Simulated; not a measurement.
CH$_{7}$BOSi: single-point calculation

CH$_{7}$BOSi, computed with RKS PBE0-D4/def2-QZVPP.

The geometry comes from this level: PBE0-D4/def2-TZVP.

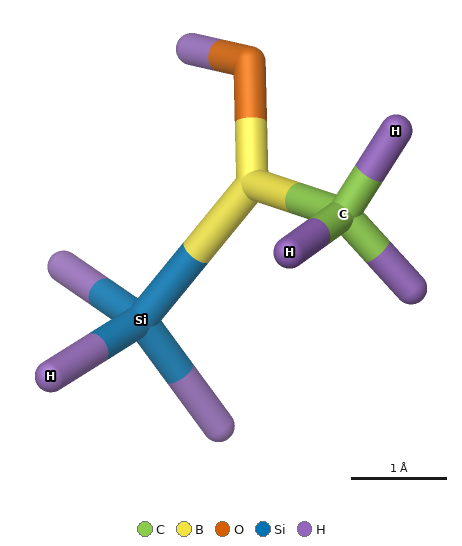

**Figure 1.** The input geometry (stick view, seen at a tilt). Bond lengths as drawn: B–C 1.56 Å, B–O 1.36 Å, B–Si 2.04 Å, C–H 1.09 to 1.10 Å, H–O 0.96 Å and H–Si 1.49 Å.

### Input file
```yaml
crystal:
  periodic: [false, false, false]
  atoms:
    - {symbol: C, position_ang: [-1.269650, 1.015569, 0.267924]}
    - {symbol: B, position_ang: [-0.263086, -0.166181, 0.454359]}
    - {symbol: O, position_ang: [-0.447803, -0.991239, 1.518119]}
    - {symbol: Si, position_ang: [1.286012, -0.483426, -0.841485]}
    - {symbol: H, position_ang: [-0.739503, 1.974683, 0.265081]}
    - {symbol: H, position_ang: [-1.760924, 0.951813, -0.709553]}
    - {symbol: H, position_ang: [-2.037767, 1.043039, 1.044476]}
    - {symbol: H, position_ang: [0.199811, -1.697740, 1.582393]}
    - {symbol: H, position_ang: [2.093437, -1.677381, -0.444656]}
    - {symbol: H, position_ang: [2.207998, 0.687303, -0.885100]}
    - {symbol: H, position_ang: [0.797077, -0.713540, -2.230859]}
basis:
  gaussian: {orbitals: "def2-QZVPP.json"}
hamiltonian: {xc: pbe0, dispersion: d4}
output: {orbitals: {seedname: orbitals}}
```

Run on 2 threads of Intel Xeon @ 2.50GHz, 15 GiB of memory available, shared host.

Command:
```bash
dft run in.yaml --threads 2 --pin off --events-out ev --progress --plain --max-ram 4352MiB
```

### The program's output
```
Functional definition: PBE0
  name "PBE0"
  cite "Adamo & Barone, J. Chem. Phys. 110, 6158 (1999) doi:10.1063/1.478522"
  cite "Perdew, Burke & Ernzerhof, Phys. Rev. Lett. 77, 3865 (1996) doi:10.1103/PhysRevLett.77.3865"
  parent pbe
  parameter a = 0.25
  parameter kappa = 0.804
  parameter beta = 0.06672455060314922
  exchange = (1 - a)*pbe_x(kappa = kappa, mu = beta*pi^2/3) + a*exact_x
  correlation = pbe_c(beta = beta)
1373 factors; their error is unknown
mean field evaluation 1: about -11739.0461 eV, gradient 6.6e1 eV
mean field evaluation 2: about -11731.8924 eV, gradient 8.8e1 eV
mean field evaluation 4: about -11747.6158 eV, gradient 4.5e0 eV
mean field evaluation 8: about -11747.6594 eV, gradient 3.6e-2 eV
mean field evaluation 16: about -11747.6642 eV, gradient 3.3e-5 eV
mean field -11747.66416594 eV, -431.7186952454 hartree, gradient 3.3e-5 eV, S^2 0.000000; 0 other end points of the search recorded, 0 dependent functions left out
reference -11747.66421042 eV, -431.7186968801 hartree; 20, 20 occupied and 431, 431 virtual orbitals, 1373 factors
Total energy: -11747.82265319 eV, -431.7245195446 hartree
```

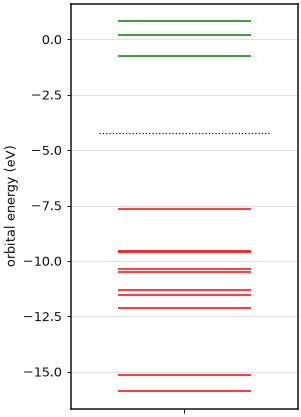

**Figure 2.** Orbital energies near the frontier; the dotted line parts filled from empty levels, and levels within 0.02 eV of each other stand side by side. Highest filled −7.67 eV, lowest empty −0.75 eV, 6.92 eV apart.

### Key numbers

- outcome: converged
- total energy: −11747.8227 eV
- mean-field energy: −11747.6642 eV
- dispersion energy: −0.1584 eV
- SCF solution under orbital rotations: stable
- HOMO: −7.67 eV
- LUMO: −0.75 eV
- wall time: 11 s (CPU time 21 s)
- peak memory: 1.2 GiB
